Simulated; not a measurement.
**Single-point calculation, with input and output: Fe$_{5}$Co$_{3}$ (part 1 of 2)**

System: Fe$_{5}$Co$_{3}$ (Im-3m, 8 atoms in the cell).
Method: DFT PBE, scalar-relativistic, plane waves, PAW; levels and slopes on a dense k mesh at the converged density, spin-polarised.

The structure derives from a Materials Project entry. Figures and captions count atoms from 1; the log counts them from 0 in places.

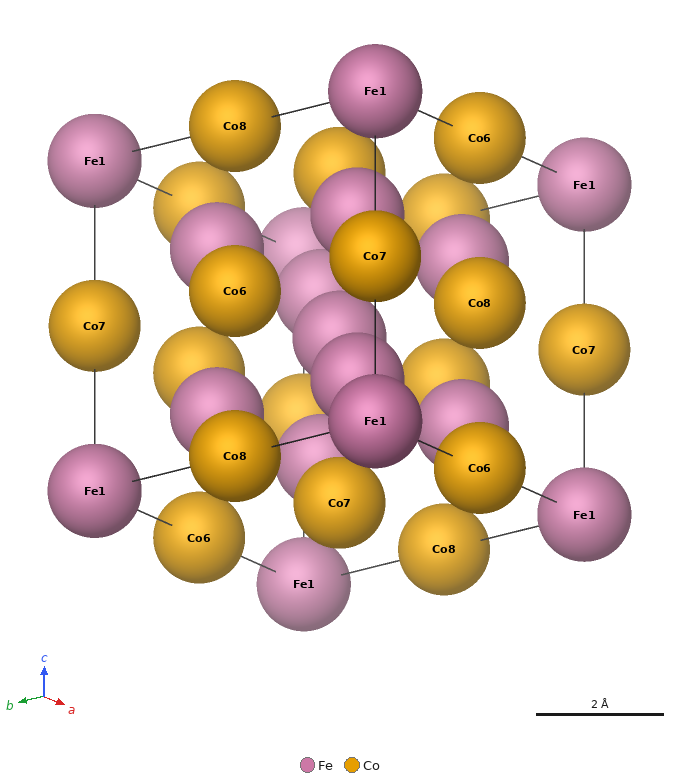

**Figure 1.** The structure as given in the input (spheres-only view of the cell 2 times as large as that of the calculation, set on its symmetry axes, seen at an oblique angle; atoms are numbered from 1 in the order of the input).

Input file
```yaml
crystal:
  lattice:
    - [-2.770908, 2.770908, 2.770908]
    - [2.770908, -2.770908, 2.770908]
    - [2.770908, 2.770908, -2.770908]
  atoms:
    - { symbol: Fe, position: [0.0, 0.0, 0.0], spin: 4.0 }
    - { symbol: Fe, position: [0.0, 0.0, 0.5], spin: 4.0 }
    - { symbol: Fe, position: [0.0, 0.5, 0.0], spin: 4.0 }
    - { symbol: Fe, position: [0.5, 0.0, 0.0], spin: 4.0 }
    - { symbol: Fe, position: [0.5, 0.5, 0.5], spin: 4.0 }
    - { symbol: Co, position: [0.0, 0.5, 0.5], spin: 3.0 }
    - { symbol: Co, position: [0.5, 0.5, 0.0], spin: 3.0 }
    - { symbol: Co, position: [0.5, 0.0, 0.5], spin: 3.0 }
basis:
  ecutwfc: 420
kpoints:
  mp_grid: { grid: [10, 10, 10] }
hamiltonian:
  xc: pbe
scf:
  occupations: { method: gaussian, width: 0.05 }
output:
  forces: true
  eigenvalues: true
  eigenstates:
    nscf_kmesh: { grid: [28, 28, 28] }
    top_band: c6
    de_dk: true
    localisation: true
  stress: true
  populations: true
checkpoint:
  write: ck
  compress: false
  write_wavefunctions: false
  write_every: 100000
magnetization:
  spin_polarized: true
```

Machine: 2 threads of Intel Xeon (Granite Rapids), 32 GiB of memory available, shared host.

Run as:
```bash
dft run input.yaml --threads 2 --pin off --max-ram 5120MiB --backend cpu --events-out ev --progress --plain --runs-dir out
```

What the program printed
```
Engine: dft, x86_64-unknown-linux-gnu
Pseudopotentials: kind: paw
Pseudopotential: Fe, paw, valence charge 16, recommended cutoff 420 eV (normal), Fe.paw
Pseudopotential: Co, paw, valence charge 17, recommended cutoff 420 eV (normal), Co.paw
Functional definition: PBE
  parameter kappa = 0.804
  parameter beta = 0.06672455060314922
  exchange = pbe_x(kappa = kappa, mu = beta*pi^2/3)
  correlation = pbe_c(beta = beta)
Crystal: 8 atoms, lattice volume = 85.099 Å³
Basis set: ecut = 420 eV, 1601 PW (Γ), exchange–correlation on 72×72×72 points (8 copies of the dense FFT grid, shifted against one another)
Bands: 96, of which v1, the nominal top of the filled ones, is band 66 counted from 1 (65 counted from 0)
Symmetry: 48 space group operations
Space group: Im-3m (ITA 229), of the structure as read, at distance tolerance 4.4e-5 Å
Magnetic group: BNS 229.140 (UNI 1642), of the structure as read, at distance tolerance 4.4e-5 Å
k-points: 47 of 1000
Non-local potential: Fe, projectors of the file, l = 0: 3, l = 1: 2, l = 2: 3, l = 3: 1
Non-local potential: Co, projectors of the file, l = 0: 3, l = 1: 2, l = 2: 3, l = 3: 1
PAW form: soft (Blöchl's): semilocal exchange-correlation on the pseudo side does not see the compensation charge
PAW one-centre angular grid: Fe, 590 points (default); XC on 64 Gauss nodes
PAW one-centre angular grid: Co, 590 points (default); XC on 64 Gauss nodes
Initial density: superposition of atomic densities (chi_scale 0.1, normalization cell)
Starting moments: Σ|m| = 29 μB on 8 of 8 sites
Initial wavefunctions: pseudopotential atomic-orbital guess
Functional: x = pbe(κ = 0.804, μ = 0.2195149727645171), c = pbe(β = 0.06672455060314922)
SCF iter   1: F=—  HF=-37781.105201 eV  |F-HF|=—  |Δ(HF+E_count)|=         —  Δρ=1.88e-1 (↑1.88e-1 ↓8.07e-2)  dr2=1.09e1  dr2_m=1.23e1  M=18.488 μB ∫|m|=18.785 μB  β_m=0.30  ethr=3.10e-3  ⟨swp⟩=5.9  Hψ=31110  notcnv=0  defer=18
Mixer restart at iter 1: flushing history
preconditioner: auto → Kerker (q_TF=auto, 2.932 Å⁻¹)  [metal: Δε(μ)=0.011 eV  Ē_g=10.401 eV  σ=0.050 eV  W_gap=0.12  n_scr=42 (ndim 8)  ℏωp=32.9 eV  f_vac=0.000  D(μ)=4.11/eV (n_scr^D=42)]
spin=Collinear: Kerker preconditioning applied to the charge; magnetization (m = ρ↑ − ρ↓) channel mixes plain (no charge-response kernel on spin).
SCF iter   2: F=—  HF=-37776.774671 eV  |F-HF|=—  |Δ(HF+E_count)|=    4.33e0  Δρ=9.54e-2 (↑9.54e-2 ↓6.83e-2)  dr2=1.24e0  dr2_m=4.97e0  M=18.651 μB ∫|m|=19.093 μB  β_m=0.47  ethr=3.10e-3  ⟨swp⟩=2.6  Hψ=15105  notcnv=0  defer=1336
SCF iter   3: F=—  HF=-37779.682650 eV  |F-HF|=—  |Δ(HF+E_count)|=    2.91e0  Δρ=2.92e-2 (↑2.77e-2 ↓2.92e-2)  dr2=4.23e-2  dr2_m=6.07e-1  M=18.441 μB ∫|m|=19.127 μB  β_m=0.57  ethr=9.43e-4  ⟨swp⟩=2.6  Hψ=13733  notcnv=0  defer=1336
SCF iter   4: F=—  HF=-37780.937776 eV  |F-HF|=—  |Δ(HF+E_count)|=    1.26e0  Δρ=1.78e-2 (↑7.92e-3 ↓1.78e-2)  dr2=3.52e-1  dr2_m=2.89e-2  M=18.210 μB ∫|m|=19.071 μB  β_m=0.69  ethr=3.23e-5  ⟨swp⟩=3.0  Hψ=18683  notcnv=0  defer=1338
SCF iter   5: F=—  HF=-37781.029020 eV  |F-HF|=—  |Δ(HF+E_count)|=   9.12e-2  Δρ=8.56e-3 (↑8.56e-3 ↓5.43e-3)  dr2=1.09e-1  dr2_m=3.16e-3  M=18.151 μB ∫|m|=19.073 μB  β_m=0.67  ethr=3.23e-5  ⟨swp⟩=2.6  Hψ=17858  notcnv=0  defer=1342
SCF iter   6: F=—  HF=-37781.001691 eV  |F-HF|=—  |Δ(HF+E_count)|=   2.73e-2  Δρ=3.71e-3 (↑2.04e-3 ↓3.71e-3)  dr2=7.20e-3  dr2_m=2.29e-3  M=18.110 μB ∫|m|=19.036 μB  β_m=0.84  ethr=3.23e-5  ⟨swp⟩=2.2  Hψ=15945  notcnv=0  defer=1348
SCF iter   7: F=—  HF=-37781.007624 eV  |F-HF|=—  |Δ(HF+E_count)|=   5.93e-3  Δρ=1.32e-3 (↑1.00e-3 ↓1.32e-3)  dr2=2.76e-3  dr2_m=3.21e-4  M=18.129 μB ∫|m|=19.053 μB  β_m=0.83  ethr=5.50e-6  ⟨swp⟩=2.1  Hψ=16959  notcnv=0  defer=1348
SCF iter   8: F=—  HF=-37781.007664 eV  |F-HF|=—  |Δ(HF+E_count)|=   4.02e-5  Δρ=7.77e-4 (↑3.96e-4 ↓7.77e-4)  dr2=8.77e-4  dr2_m=5.57e-5  M=18.124 μB ∫|m|=19.050 μB  β_m=0.89  ethr=2.11e-6  ⟨swp⟩=2.0  Hψ=13274  notcnv=0  defer=1348
SCF iter   9: F=—  HF=-37781.007709 eV  |F-HF|=—  |Δ(HF+E_count)|=   4.53e-5  Δρ=5.02e-4 (↑4.32e-4 ↓5.02e-4)  dr2=4.21e-4  dr2_m=1.73e-5  M=18.117 μB ∫|m|=19.045 μB  β_m=0.79  ethr=6.69e-7  ⟨swp⟩=2.1  Hψ=13261  notcnv=0  defer=1348
SCF iter  10: F=—  HF=-37781.007737 eV  |F-HF|=—  |Δ(HF+E_count)|=   2.75e-5  Δρ=2.75e-4 (↑1.39e-4 ↓2.75e-4)  dr2=9.47e-5  dr2_m=5.05e-6  M=18.117 μB ∫|m|=19.045 μB  β_m=0.90  ethr=3.22e-7  ⟨swp⟩=2.1  Hψ=10572  notcnv=0  defer=1348
SCF iter  11: F=—  HF=-37781.007747 eV  |F-HF|=—  |Δ(HF+E_count)|=   1.05e-5  Δρ=8.28e-5 (↑8.28e-5 ↓6.21e-5)  dr2=9.06e-6  dr2_m=1.25e-7  M=18.118 μB ∫|m|=19.045 μB  β_m=0.78  ethr=7.23e-8  ⟨swp⟩=2.2  Hψ=12524  notcnv=0  defer=1348
SCF iter  12: F=—  HF=-37781.007744 eV  |F-HF|=—  |Δ(HF+E_count)|=   2.70e-6  Δρ=2.63e-5 (↑1.76e-5 ↓2.63e-5)  dr2=1.15e-6  dr2_m=4.15e-8  M=18.118 μB ∫|m|=19.046 μB  β_m=0.73  ethr=6.92e-9  ⟨swp⟩=2.6  Hψ=14254  notcnv=0  defer=1348
SCF iter  13: F=—  HF=-37781.007744 eV  |F-HF|=—  |Δ(HF+E_count)|=   2.19e-8  Δρ=1.04e-5 (↑1.04e-5 ↓8.74e-6)  dr2=2.07e-7  dr2_m=4.20e-9  M=18.118 μB ∫|m|=19.046 μB  β_m=0.72  ethr=8.80e-10  ⟨swp⟩=2.1  Hψ=11506  notcnv=0  defer=1348
SCF iter  14: F=—  HF=-37781.007744 eV  |F-HF|=—  |Δ(HF+E_count)|=   9.90e-9  Δρ=2.11e-6 (↑1.42e-6 ↓2.11e-6)  dr2=6.99e-9  dr2_m=3.82e-10  M=18.118 μB ∫|m|=19.046 μB  β_m=0.86  ethr=1.58e-10  ⟨swp⟩=2.1  Hψ=11915  notcnv=0  defer=1348
SCF iter  15: F=—  HF=-37781.007744 eV  |F-HF|=—  |Δ(HF+E_count)|=  4.58e-10  Δρ=5.37e-7 (↑5.37e-7 ↓4.18e-7)  dr2=2.86e-10  dr2_m=1.05e-10  M=18.118 μB ∫|m|=19.046 μB  β_m=0.81  ethr=5.33e-12  ⟨swp⟩=1.7  Hψ=9748  notcnv=0  defer=1348
SCF iter  16: F=—  HF=-37781.007744 eV  |F-HF|=—  |Δ(HF+E_count)|=  1.82e-10  Δρ=4.88e-7 (↑2.39e-7 ↓4.88e-7)  dr2=3.27e-10  dr2_m=1.85e-11  M=18.118 μB ∫|m|=19.046 μB  β_m=0.91  ethr=1.00e-12  ⟨swp⟩=1.0  Hψ=9031  notcnv=0  defer=1348
SCF iter  17: F=—  HF=-37781.007744 eV  |F-HF|=—  |Δ(HF+E_count)|=  5.82e-11  Δρ=1.49e-7 (↑1.02e-7 ↓1.49e-7)  dr2=5.00e-11  dr2_m=2.33e-12  M=18.118 μB ∫|m|=19.046 μB  β_m=0.95  ethr=1.00e-12  ⟨swp⟩=1.1  Hψ=9058  notcnv=0  defer=1348
SCF iter  18: F=—  HF=-37781.007744 eV  |F-HF|=—  |Δ(HF+E_count)|=  7.28e-12  Δρ=1.79e-7 (↑1.26e-7 ↓1.79e-7)  dr2=5.51e-11  dr2_m=1.33e-12  M=18.118 μB ∫|m|=19.046 μB  β_m=0.78  ethr=1.00e-12  ⟨swp⟩=1.0  Hψ=9024  notcnv=0  defer=1348
SCF iter  19: F=—  HF=-37781.007744 eV  |F-HF|=—  |Δ(HF+E_count)|=    0.00e0  Δρ=6.51e-8 (↑3.47e-8 ↓6.51e-8)  dr2=5.17e-12  dr2_m=4.60e-13  M=18.118 μB ∫|m|=19.046 μB  β_m=0.89  ethr=1.00e-12  ⟨swp⟩=1.0  Hψ=9024  notcnv=0  defer=1348
SCF iter  20: F=—  HF=-37781.007744 eV  |F-HF|=—  |Δ(HF+E_count)|=    0.00e0  Δρ=3.12e-8 (↑1.07e-8 ↓3.12e-8)  dr2=1.15e-12  dr2_m=1.28e-13  M=18.118 μB ∫|m|=19.046 μB  β_m=0.95  ethr=1.00e-12  ⟨swp⟩=1.0  Hψ=9024  notcnv=0  defer=1348
SCF iter  21: F=-37781.007744 eV  HF=-37781.007744 eV  |F-HF|=2.91e-11  |Δ(HF+E_count)|=    0.00e0  Δρ=6.04e-8 (↑2.86e-8 ↓6.04e-8)  dr2=4.88e-12  dr2_m=2.37e-13  M=18.118 μB ∫|m|=19.046 μB  ethr=1.00e-12  ⟨swp⟩=9.1  Hψ=47856  notcnv=0
SCF 1 converged in 21 iterations: F = -37781.007744 eV  dr2 = 4.88e-12
  greatest PAW one-centre occupation: 1.002 electrons in one spin orbital (limit 2), on the Fe atom at site 0 (counted from 0), in its partial waves of l = 1
```

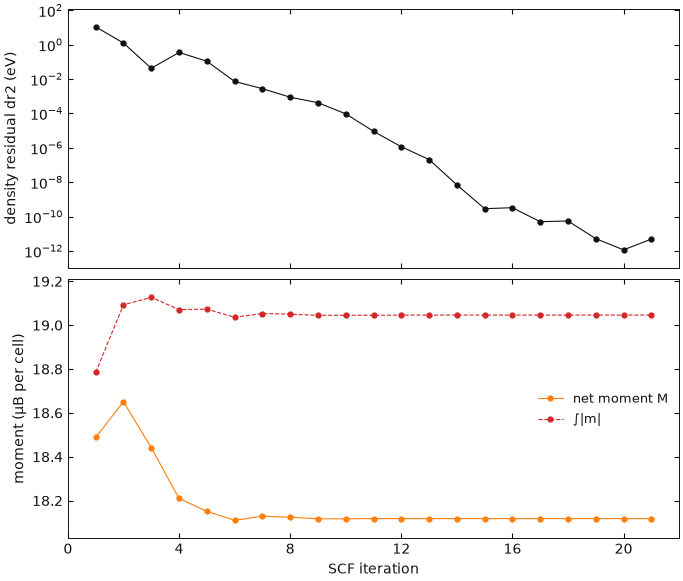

**Figure 2.** Convergence of the self-consistent field: density residual dr2 and magnetic moment against the SCF iteration. The residual falls unevenly and jumps up by a factor of two or more 2 times on the way down. The net moment goes from 18.5 to 18.1 μB per cell.

```
NSCF: frozen V_eff on 624 k-points
SCF converged after 21 iterations
Magnetization: 18.1178 μB (74.5589 up, 56.4411 down)
Absolute magnetization: 19.0482 μB (∫|ρ↑−ρ↓|, with the PAW one-centre terms)
Spin contamination: 0.2965 ħ² per cell (⟨S²⟩ above its minimum at these occupations)
Per-site moments (μB) at R_I (Å): [(2.368710624903862, 0.9898666468141817), (2.659911561132151, 0.9898666468141817), (2.6599115611321493, 0.9898666468141817), (2.659911561132151, 0.9898666468141817), (2.659911561132152, 0.9898666468141817), (1.8093956164643223, 0.9898666468141817), (1.8093956164643215, 0.9898666468141817), (1.8093956164643212, 0.9898666468141817)]
Free energy (F): -37781.007744 eV
Harris-Foulkes:  -37781.007744 eV  (|F-HF|=2.91e-11)
Internal energy: -37781.003796 eV  (E = F + TS)
E sigma→0 (E₀):  -37781.005770 eV
Entropy (-TS):   -0.003949 eV (-0.494 meV/atom)
Fermi energy:    20.096737 eV
--- Per-component energies (eV) ---
  E_band       = -1651.252721
  E_kinetic    = 3123.031211
  E_local      = -18347.884424  (includes V_loc(G=0)·N_el)
  E_nonlocal   = 2458.577208
  E_hartree    = 7729.832994
  E_xc         = -1070.955073
  E_vxc        = -1380.693071  (∫ρ·V_xc dr)
  E_paw        = -11380.374572  (= ΣΔE_a)
  E_vpaw       = -2963.955675  (= ΣTr[D̂ρ^β])
  E_aug_tail   = 0.005890  (compensation charges beyond the density's cutoff)
  E_ewald      = -20293.237029
  E_smearing   = -0.003949  (= −TS)
  E_closure    = 0.000000  (closes the sum)
  Σ components = -37781.007744   (vs F -37781.007744, Δ=0.00e0)
```

Time and hardware: the run behind this (8 atoms in its input) needed 2.1 min of wall time on 2 threads of Intel Xeon 6975P-C (Granite Rapids). The machine was shared with other jobs. The program was a development build.
